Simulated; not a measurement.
# YOF seen along its three axes

YOF (space group P4/nmm, No. 129), a = 3.771 Å and c = 5.355 Å. Cell and atoms were relaxed with LDA.

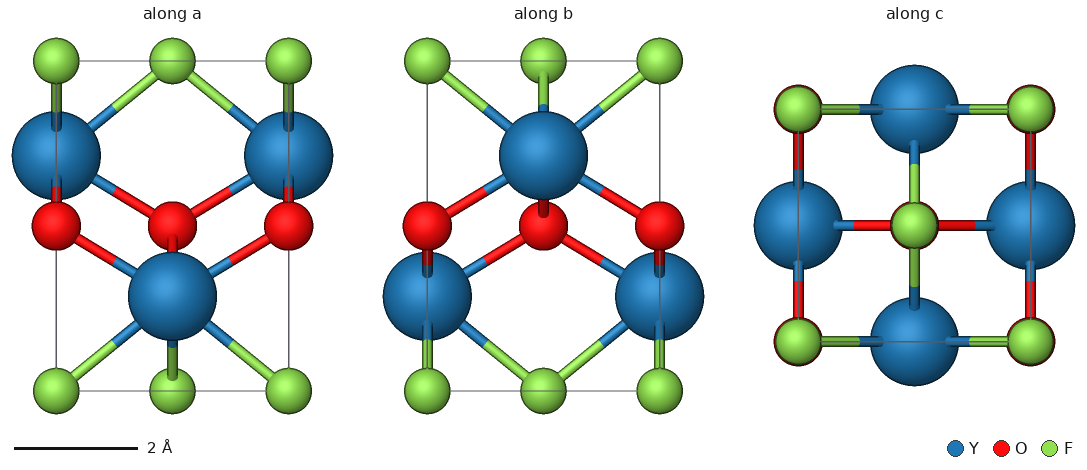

Down c the outline of the cell is a square, 3.77 Å on a side. The other two views show the cell's height c = 5.36 Å.

Atoms that lie behind one another merge in such a view: the 19 balls drawn show at 12 places down a, 12 places down b and 9 places down c.

The run says nothing on whether this crystal structure is the stable one.

Run time: 12 s on 4 threads of Intel Xeon Platinum 8488C (Sapphire Rapids), shared host (cell relaxation, LDA, YOF, 6 atoms, k-mesh 7×7×5, cutoff 420 eV).
